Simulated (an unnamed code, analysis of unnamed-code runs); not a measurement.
## Charge state 0 of Li_i (8-fold void) in LiBr (Fm-3m)

Aim: the structure, spin and electronic states of Li_i (8-fold void) in LiBr (Fm-3m) with charge 0. The model is a cell of 54 host atoms with 1 Li put in.

Calculated with the unnamed code; plane-wave PAW DFT, PBE; relaxation and single points of a defect supercell.

### 1. The structure

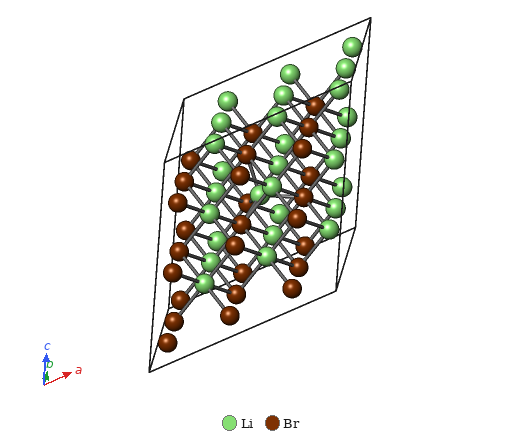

The cell as given, slightly off an axis (lithium green, bromine brown). Bonds to atoms that aren't drawn are left out.

The cell holds 55 atoms: 28 Li and 27 Br. Cell: a = 11.686 Å, b = 11.686 Å, c = 11.686 Å, α = 60.0°, β = 60.0°, γ = 60.0°. It derives from LiBr (space group Fm-3m). Nearest the centre at fractional (0.917, 0.250, 0.250): Li55 at 0.00 Å, Li9 at 2.39 Å, Br2 at 2.39 Å, Li3 at 2.39 Å, Br40 at 2.39 Å, Br44 at 2.39 Å, Li7 at 2.39 Å, Li45 at 2.39 Å.

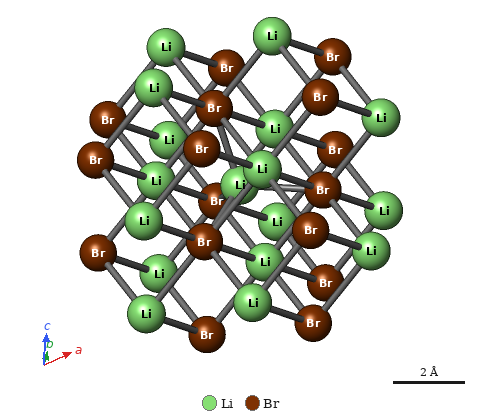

The atoms within 5 Å of the centre.

The host's dielectric constants go in as inputs: 3.56 for the electrons alone, 12.63 with the ions, from a response run on this crystal (DFPT, PBEsol) at that run's own cell.

The cell's shortest repeat is 11.7 Å.

The total moment is held at 1 μB.

### 2. Geometry, PBE

Each atom starts 0.05 Å or so off its site in a random direction: a symmetric start keeps its symmetry, and would miss off-centre moves and Jahn–Teller distortions. Forces are taken at the zone centre alone. The electron count is odd, so at least one spin is unpaired; this run locks the moment at 1 μB.

File q0_M1.relax_smeared/input.yaml:

```yaml
crystal:
  lattice:
    - [0.0, 8.26332067, 8.26332067]
    - [8.26332067, 0.0, 8.26332067]
    - [8.26332067, 8.26332067, 0.0]
  atoms:
    - { symbol: Li, position: [0.0, 0.0, 0.0] }
    - { symbol: Br, position: [0.16666667, 0.16666667, 0.16666667] }
    - { symbol: Li, position: [0.0, 0.0, 0.33333333] }
    - { symbol: Br, position: [0.16666667, 0.16666667, 0.5] }
    - { symbol: Li, position: [0.0, 0.0, 0.66666667] }
    - { symbol: Br, position: [0.16666667, 0.16666667, 0.83333333] }
    - { symbol: Li, position: [0.0, 0.33333333, 0.0] }
    - { symbol: Br, position: [0.16666667, 0.5, 0.16666667] }
    - { symbol: Li, position: [0.0, 0.33333333, 0.33333333] }
    - { symbol: Br, position: [0.16666667, 0.5, 0.5] }
    - { symbol: Li, position: [0.0, 0.33333333, 0.66666667] }
    - { symbol: Br, position: [0.16666667, 0.5, 0.83333333] }
    - { symbol: Li, position: [0.0, 0.66666667, 0.0] }
    - { symbol: Br, position: [0.16666667, 0.83333333, 0.16666667] }
    - { symbol: Li, position: [0.0, 0.66666667, 0.33333333] }
    - { symbol: Br, position: [0.16666667, 0.83333333, 0.5] }
    - { symbol: Li, position: [0.0, 0.66666667, 0.66666667] }
    - { symbol: Br, position: [0.16666667, 0.83333333, 0.83333333] }
    - { symbol: Li, position: [0.33333333, 0.0, 0.0] }
    - { symbol: Br, position: [0.5, 0.16666667, 0.16666667] }
    - { symbol: Li, position: [0.33333333, 0.0, 0.33333333] }
    - { symbol: Br, position: [0.5, 0.16666667, 0.5] }
    - { symbol: Li, position: [0.33333333, 0.0, 0.66666667] }
    - { symbol: Br, position: [0.5, 0.16666667, 0.83333333] }
    - { symbol: Li, position: [0.33333333, 0.33333333, 0.0] }
    - { symbol: Br, position: [0.5, 0.5, 0.16666667] }
    - { symbol: Li, position: [0.33333333, 0.33333333, 0.33333333] }
    - { symbol: Br, position: [0.5, 0.5, 0.5] }
    - { symbol: Li, position: [0.33333333, 0.33333333, 0.66666667] }
    - { symbol: Br, position: [0.5, 0.5, 0.83333333] }
    - { symbol: Li, position: [0.33333333, 0.66666667, 0.0] }
    - { symbol: Br, position: [0.5, 0.83333333, 0.16666667] }
    - { symbol: Li, position: [0.33333333, 0.66666667, 0.33333333] }
    - { symbol: Br, position: [0.5, 0.83333333, 0.5] }
    - { symbol: Li, position: [0.33333333, 0.66666667, 0.66666667] }
    - { symbol: Br, position: [0.5, 0.83333333, 0.83333333] }
    - { symbol: Li, position: [0.66666667, 0.0, 0.0] }
    - { symbol: Br, position: [0.83333333, 0.16666667, 0.16666667] }
    - { symbol: Li, position: [0.66666667, 0.0, 0.33333333] }
    - { symbol: Br, position: [0.83333333, 0.16666667, 0.5] }
    - { symbol: Li, position: [0.66666667, 0.0, 0.66666667] }
    - { symbol: Br, position: [0.83333333, 0.16666667, 0.83333333] }
    - { symbol: Li, position: [0.66666667, 0.33333333, 0.0] }
    - { symbol: Br, position: [0.83333333, 0.5, 0.16666667] }
    - { symbol: Li, position: [0.66666667, 0.33333333, 0.33333333] }
    - { symbol: Br, position: [0.83333333, 0.5, 0.5] }
    - { symbol: Li, position: [0.66666667, 0.33333333, 0.66666667] }
    - { symbol: Br, position: [0.83333333, 0.5, 0.83333333] }
    - { symbol: Li, position: [0.66666667, 0.66666667, 0.0] }
    - { symbol: Br, position: [0.83333333, 0.83333333, 0.16666667] }
    - { symbol: Li, position: [0.66666667, 0.66666667, 0.33333333] }
    - { symbol: Br, position: [0.83333333, 0.83333333, 0.5] }
    - { symbol: Li, position: [0.66666667, 0.66666667, 0.66666667] }
    - { symbol: Br, position: [0.83333333, 0.83333333, 0.83333333] }
    - { symbol: Li, position: [0.916667, 0.25, 0.25] }
  host:
    repeats: [3, 3, 3]
    atoms:
      - { symbol: Li, position: [0.0, 0.0, 0.0] }
      - { symbol: Br, position: [0.5, 0.5, 0.5] }
basis:
  ecutwfc: 420
  xc_grid: 2
hamiltonian:
  xc: pbe
kpoints:
  mp_grid: { grid: [1, 1, 1] }
magnetization:
  spin_polarized: true
  initial_magnetization: 1
  spin_locking: { lock_magnetization: hard }
scf:
  occupations: { method: fermi_dirac, width: 0.01 }
  max_iter: 100
output:
  forces: true
  charged_corrections:
    epsilon: 3.56
    static_epsilon: 12.63
    defect_position: [0.916667, 0.25, 0.25]
relax:
  f_tol: 0.01
  max_steps: 80
  random_displacement: { amplitude: 0.05, seed: 5785 }
checkpoint:
  write: "../q0_M1.relax_smeared.run"
  compress: false
  write_wavefunctions: true
  write_every: 100000
```

On the command line:

```sh
$ dft run input.yaml --threads 4 --pin off --max-ram 7536MiB --backend cpu --events-out ev --progress --plain --runs-dir out
```

Numbers of over 12 decimals in the logs are rounded to 6 here.

The program printed:

```text
[... repeated set-up lines and file paths are left out, and long positions are rounded to six places ...]
Engine: dft, x86_64-unknown-linux-gnu
Pseudopotentials: kind: paw
Pseudopotential: Li, paw, valence charge 3, recommended cutoff 420 eV (normal), Li.paw
Pseudopotential: Br, paw, valence charge 7, recommended cutoff 420 eV (normal), Br.paw
Functional definition: PBE
  parameter kappa = 0.804
  parameter beta = 0.066725
  exchange = pbe_x(kappa = kappa, mu = beta*pi^2/3)
  correlation = pbe_c(beta = beta)
Crystal: 55 atoms, lattice volume = 1128.480 Å³
Basis set: ecut = 420 eV, 22123 PW (Γ), exchange–correlation on 160×160×160 points (8 copies of the dense FFT grid, shifted against one another)
Bands: 192, of which v1, the nominal top of the filled ones, is band 137 counted from 1 (136 counted from 0)
Symmetry: 1 space group operations
k-points: 1
Non-local potential: Li, projectors of the file, l = 0: 3, l = 1: 2, l = 2: 1
Non-local potential: Br, projectors of the file, l = 0: 2, l = 1: 2, l = 2: 2
PAW form: soft (Blöchl's): semilocal exchange-correlation on the pseudo side does not see the compensation charge
PAW one-centre angular grid: Li, 110 points (default); XC on 64 Gauss nodes
PAW one-centre angular grid: Br, 110 points (default); XC on 64 Gauss nodes
Initial density: superposition of atomic densities (chi_scale 0.1, normalization cell, long waves kept (reshape's long-wave potential 0.14 eV rms))
Starting moments: Σ|m| = 1 μB on 55 of 55 sites
Initial wavefunctions: pseudopotential atomic-orbital guess
Functional: x = pbe(κ = 0.804, μ = 0.219515), c = pbe(β = 0.066725)
iter 1 solved again at ethr=3.05e-3 eV; its pass at ethr=3.10e-3 eV (dr2=8.34e0 eV) is discarded
SCF iter   1: F=—  HF=-80957.836460 eV  |F-HF|=—  |Δ(HF+E_count)|=         —  Δρ=1.31e-2 (↑1.10e-2 ↓1.31e-2)  dr2=8.36e0  dr2_m=2.13e-2  M=1.000 μB ∫|m|=1.000 μB  β_m=0.30  ethr=3.05e-3  ⟨swp⟩=19.0  Hψ=3776  notcnv=0  defer=3
preconditioner: auto → Resta (q_TF=auto, 2.154 Å⁻¹)  ε∞=3.8  [insulator: Δε(μ)=0.282 eV  Ē_g=8.389 eV  σ=0.010 eV  W_gap=1.00  n_scr=180 (ndim 8)  ℏωp=14.1 eV  f_vac=0.000  D(μ)=0.00/eV (n_scr^D=0)  ε∞_Penn≈3.8]
spin=Collinear: Resta preconditioning applied to the charge; magnetization (m = ρ↑ − ρ↓) channel mixes plain (no charge-response kernel on spin).
SCF iter   2: F=—  HF=-80956.662397 eV  |F-HF|=—  |Δ(HF+E_count)|=    1.17e0  Δρ=9.45e-3 (↑7.88e-3 ↓9.45e-3)  dr2=3.78e0  dr2_m=9.30e-3  M=1.000 μB ∫|m|=1.006 μB  β_m=0.63  ethr=3.05e-3  ⟨swp⟩=2.0  Hψ=458  notcnv=0  defer=72
SCF iter   3: F=—  HF=-80955.836160 eV  |F-HF|=—  |Δ(HF+E_count)|=   8.26e-1  Δρ=1.59e-3 (↑1.45e-3 ↓1.59e-3)  dr2=1.37e-1  dr2_m=1.17e-4  M=1.000 μB ∫|m|=1.043 μB  β_m=0.79  ethr=1.39e-3  ⟨swp⟩=3.0  Hψ=477  notcnv=0  defer=95
SCF iter   4: F=—  HF=-80955.852749 eV  |F-HF|=—  |Δ(HF+E_count)|=   1.66e-2  Δρ=3.02e-4 (↑2.73e-4 ↓3.02e-4)  dr2=3.92e-3  dr2_m=2.04e-5  M=1.000 μB ∫|m|=1.054 μB  β_m=0.88  ethr=5.02e-5  ⟨swp⟩=2.0  Hψ=614  notcnv=0  defer=102
SCF iter   5: F=—  HF=-80955.856964 eV  |F-HF|=—  |Δ(HF+E_count)|=   4.21e-3  Δρ=7.28e-5 (↑7.18e-5 ↓7.28e-5)  dr2=2.44e-4  dr2_m=1.99e-7  M=1.000 μB ∫|m|=1.053 μB  β_m=0.94  ethr=1.44e-6  ⟨swp⟩=2.0  Hψ=508  notcnv=0  defer=102
SCF iter   6: F=—  HF=-80955.858258 eV  |F-HF|=—  |Δ(HF+E_count)|=   1.29e-3  Δρ=1.22e-5 (↑1.22e-5 ↓1.16e-5)  dr2=7.75e-6  dr2_m=3.96e-8  M=1.000 μB ∫|m|=1.053 μB  β_m=0.97  ethr=8.93e-8  ⟨swp⟩=2.0  Hψ=472  notcnv=0  defer=102
SCF iter   7: F=-80955.858274 eV  HF=-80955.858273 eV  |F-HF|=2.68e-7  |Δ(HF+E_count)|=   1.59e-5  Δρ=3.07e-6 (↑3.07e-6 ↓2.89e-6)  dr2=6.60e-7  dr2_m=2.66e-9  M=1.000 μB ∫|m|=1.053 μB  ethr=9.16e-10  ⟨swp⟩=4.0  Hψ=1090  notcnv=0
SCF 1 converged in 7 iterations: F = -80955.858274 eV  dr2 = 6.60e-7
  greatest PAW one-centre occupation: 1.000 electrons in one spin orbital (limit 2), on the Li atom at site 54 (counted from 0), in its partial waves of l = 0
relax step   1: F+E_penalty+E_count = -80955.85827373 eV  Δ(F+E_penalty+E_count) = +0.000e0 eV  max|allowed force component| = 6.321e-1 eV/Å  Δτ_max = 0.0000 Å  (7 SCF iters, dr2 threshold 2.50e-6 eV, accepted)
[... the SCF cycles and remarks between the steps are left out from here to the last step ...]
relax step   2: F+E_penalty+E_count = -80956.56237486 eV  Δ(F+E_penalty+E_count) = -7.041e-1 eV  max|allowed force component| = 2.967e-1 eV/Å  Δτ_max = 0.1947 Å  (5 SCF iters, dr2 threshold 2.50e-5 eV, accepted)
relax step   3: F+E_penalty+E_count = -80956.79097562 eV  Δ(F+E_penalty+E_count) = -2.286e-1 eV  max|allowed force component| = 8.953e-2 eV/Å  Δτ_max = 0.2000 Å  (6 SCF iters, dr2 threshold 5.50e-6 eV, accepted)
relax step   4: F+E_penalty+E_count = -80956.82254974 eV  Δ(F+E_penalty+E_count) = -3.157e-2 eV  max|allowed force component| = 7.087e-3 eV/Å  Δτ_max = 0.1010 Å  (6 SCF iters, dr2 threshold 7.30e-7 eV, accepted)
relax step   5: F+E_penalty+E_count = -80956.82254977 eV  Δ(F+E_penalty+E_count) = -2.490e-8 eV  max|allowed force component| = 7.076e-3 eV/Å  Δτ_max = 0.0000 Å  (2 SCF iters, accepted)
SCF iter   1: F=—  HF=-80956.822002 eV  |F-HF|=—  |Δ(HF+E_count)|=         —  Δρ=1.65e-4 (↑1.39e-4 ↓1.65e-4)  dr2=1.08e-3  dr2_m=2.40e-6  M=1.000 μB ∫|m|=1.048 μB  β_m=0.30  ethr=4.55e-6  ⟨swp⟩=6.0  Hψ=836  notcnv=0  defer=91
SCF iter   2: F=—  HF=-80956.821951 eV  |F-HF|=—  |Δ(HF+E_count)|=   5.03e-5  Δρ=1.17e-4 (↑9.71e-5 ↓1.17e-4)  dr2=5.04e-4  dr2_m=1.38e-6  M=1.000 μB ∫|m|=1.048 μB  β_m=0.63  ethr=3.95e-7  ⟨swp⟩=1.0  Hψ=442  notcnv=0  defer=91
SCF iter   3: F=—  HF=-80956.821966 eV  |F-HF|=—  |Δ(HF+E_count)|=   1.44e-5  Δρ=1.45e-5 (↑1.27e-5 ↓1.45e-5)  dr2=8.45e-6  dr2_m=2.00e-8  M=1.000 μB ∫|m|=1.048 μB  β_m=0.81  ethr=1.85e-7  ⟨swp⟩=2.0  Hψ=511  notcnv=0  defer=91
SCF iter   4: F=—  HF=-80956.822849 eV  |F-HF|=—  |Δ(HF+E_count)|=   8.83e-4  Δρ=2.87e-6 (↑2.77e-6 ↓2.87e-6)  dr2=1.87e-7  dr2_m=3.09e-10  M=1.000 μB ∫|m|=1.048 μB  β_m=0.89  ethr=3.09e-9  ⟨swp⟩=2.0  Hψ=474  notcnv=0  defer=91
SCF iter   5: F=-80956.822849 eV  HF=-80956.822849 eV  |F-HF|=1.64e-8  |Δ(HF+E_count)|=   2.10e-7  Δρ=5.96e-7 (↑5.94e-7 ↓5.96e-7)  dr2=1.94e-8  dr2_m=3.65e-11  M=1.000 μB ∫|m|=1.048 μB  ethr=3.66e-11  ⟨swp⟩=4.0  Hψ=1065  notcnv=0
SCF 6 converged in 5 iterations: F = -80956.822849 eV  dr2 = 1.94e-8
relax step   6: F+E_penalty+E_count = -80956.82284932 eV  Δ(F+E_penalty+E_count) = -2.995e-4 eV  max|allowed force component| = 4.263e-3 eV/Å  Δτ_max = 0.0116 Å  (5 SCF iters, accepted)
NSCF: frozen V_eff on 1 k-points
the band table was solved once a step of the walk had ended and its energy, with any forces and stress, was formed, with the checks that follow a solve (2231 applications of the Hamiltonian). They found nothing against the state; [...]
SCF converged after 5 iterations
Magnetization: 1.0000 μB (137.0000 up, 136.0000 down)
Absolute magnetization: 1.0536 μB (∫|ρ↑−ρ↓|, with the PAW one-centre terms)
Spin contamination: 0.0003 ħ² per cell (⟨S²⟩ above its minimum at these occupations)
Per-site moments (μB) at R_I (Å): [(0.00890351, 1.126141), (0.00536653, 0.995818), (0.010002, 1.049766), [... 52 left out ...]
Free energy (F): -80956.822849 eV
Harris-Foulkes:  -80956.822849 eV  (|F-HF|=1.64e-8)
Internal energy: -80956.822849 eV  (E = F + TS)
E sigma→0 (E₀):  -80956.822849 eV
Fermi energy:    6.945183 (↑ 7.302158, ↓ 4.534681) eV
--- Per-component energies (eV) ---
  E_band       = -2823.209972
  E_kinetic    = 4239.226973
  E_local      = -8566.719228  (includes V_loc(G=0)·N_el)
  E_nonlocal   = 973.933539
  E_hartree    = 2207.474794
  E_xc         = -7466.166283
  E_vxc        = -3214.516019  (∫ρ·V_xc dr)
  E_paw        = -61247.418424  (= ΣΔE_a)
  E_vpaw       = -670.085082  (= ΣTr[D̂ρ^β])
  E_aug_tail   = 0.000164  (compensation charges beyond the density's cutoff)
  E_ewald      = -11097.154384
  E_smearing   = -0.000000  (= −TS)
  E_closure    = 0.000000  (closes the sum)
  Σ components = -80956.822849   (vs F -80956.822849, Δ=0.00e0)
--- Forces (eV/Å), atoms counted from 1 ---
  atom   1  Li     0.00049941    -0.00005369     0.00047405
  atom   2  Br     0.00059349     0.00021528    -0.00034708
  atom   3  Li     0.00061221     0.00166170     0.00037198
  [... 3 atoms left out ...]
  atom   7  Li    -0.00030390     0.00104142    -0.00057878
  [... 1 atom left out ...]
  atom   9  Li    -0.00140449    -0.00071068    -0.00070408
  [... 15 atoms left out ...]
  atom  25  Li    -0.00065928     0.00005739    -0.00069303
  [... 12 atoms left out ...]
  atom  38  Br    -0.00131907    -0.00168232     0.00003764
  [... 1 atom left out ...]
  atom  40  Br     0.00144079     0.00204486    -0.00090680
  [... 3 atoms left out ...]
  atom  44  Br     0.00232759    -0.00113351     0.00075500
  atom  45  Li     0.00013054    -0.00166171     0.00049964
  [... 9 atoms left out ...]
  atom  55  Li    -0.00103394     0.00018867    -0.00132069
  max |Σ_I F_I| component: 2.44e-5 eV/Å
--- Band table (eV) ---
  k-point 0 ↑: bands = ["-42.3321", "-42.3318", "-42.3313", "-42.3311", [... 184 left out ...] "11.2982", "11.3234", "11.3247", "11.3267"]
  k-point 0 ↓: bands = ["-42.3176", "-42.3173", "-42.3167", "-42.3165", [... 184 left out ...] "11.3625", "11.3633", "11.3639", "11.3658"]
--- Relaxed structure (6 steps of the walk, 6 accepted, 0 SCFs on fresh bases) ---
  F+E_penalty+E_count = -80956.82284932 eV   max|allowed force component| = 4.263e-3 eV/Å
  atoms:
    - { symbol: Li, position: [6.59093388304413e-5, -0.001817, -0.001895] }
    - { symbol: Br, position: [0.170345, 0.165598, 0.164922] }
    - { symbol: Li, position: [0.015989, -0.049221, 0.349298] }
    [... 3 atoms left out ...]
    - { symbol: Li, position: [0.016764, 0.350073, -0.049827] }
    [... 1 atom left out ...]
    - { symbol: Li, position: [0.016478, 0.349923, 0.349528] }
    [... 15 atoms left out ...]
    - { symbol: Li, position: [0.336928, 0.333132, -0.001946] }
    [... 12 atoms left out ...]
    - { symbol: Br, position: [0.832629, 0.165047, 0.165878] }
    [... 1 atom left out ...]
    - { symbol: Br, position: [0.832221, 0.165862, 0.502339] }
    [... 3 atoms left out ...]
    - { symbol: Br, position: [0.833034, 0.502969, 0.164927] }
    - { symbol: Li, position: [0.618065, 0.348721, 0.350071] }
    [... 9 atoms left out ...]
    - { symbol: Li, position: [0.917338, 0.249997, 0.249309] }
```

Elapsed: 15 s, on 4 threads of AMD EPYC 9R45 (Zen 5), shared host; peak memory 1.7 GiB.

Step by step:

| step | energy less that of the first step (eV) | largest force component (eV/Å) |
| --- | --- | --- |
| 1 | 0.0000 | 0.6321 |
| 2 | -0.7041 | 0.2967 |
| 3 | -0.9327 | 0.0895 |
| 4 | -0.9643 | 0.0071 |
| 5 | -0.9643 | 0.0071 |
| 6 | -0.9646 | 0.0043 |

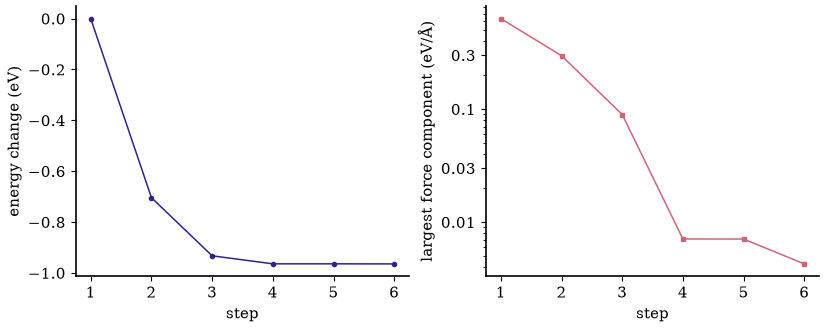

Energy and largest force along the relaxation.

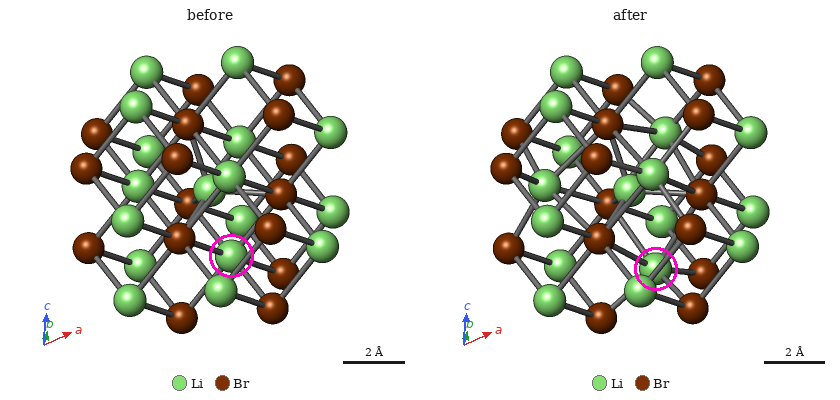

Before and after: the atoms that start within 5 Å of the centre. Li7, which moves most, is ringed if it is among them.

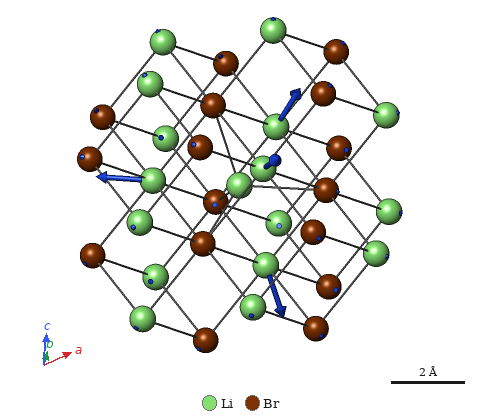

Displacements in the relaxation from the typed sites near the centre, exaggerated, the mean shift taken out; the longest in the cell stands for 0.47 Å.

The atoms that moved most (Å, from the sites as typed, ahead of the random displacement, the mean shift of all atoms taken out):

| atom | dx | dy | dz | length |
| --- | --- | --- | --- | --- |
| Li7 | -0.270 | -0.272 | 0.277 | 0.473 |
| Li9 | 0.275 | 0.271 | 0.273 | 0.472 |
| Li3 | -0.271 | 0.265 | -0.275 | 0.468 |
| Li45 | 0.269 | -0.262 | -0.275 | 0.466 |
| Br22 | 0.002 | -0.002 | -0.038 | 0.038 |
| Br12 | -0.002 | -0.002 | 0.038 | 0.038 |
| Br52 | -0.001 | 0.002 | -0.037 | 0.037 |
| Li39 | -0.015 | -0.016 | -0.029 | 0.037 |

The largest force component ends at 0.0043 eV/Å, within the tolerance of 0.01 eV/Å. The energy fell by 0.96 eV, counted from the randomly displaced start.

Neighbours of Li55 at the end:

| atom | distance (Å) |
| --- | --- |
| Br44 | 2.414 |
| Br2 | 2.414 |
| Br40 | 2.414 |
| Br38 | 2.415 |
| Li7 | 2.854 |
| Li3 | 2.855 |
| Li45 | 2.856 |
| Li9 | 2.856 |

(Continued in part 2 of 2.)

[Logs are printed without paths, hosts, clocks, repeated set-up lines and the standing remarks that a program may print on its own settings, such as how far it seeks lower states.]

[Hosts, paths, dates, database ids (printed as entryN), source tags and the programs' standing remarks are cut or masked in the printed files.]

[A defect's name tells the site on which it was built; relaxed atoms can leave that site.]

[For some hosts the program warned that the k-mesh of the response run may be too coarse for force constants and the static dielectric constant; such warnings are not shown here.]
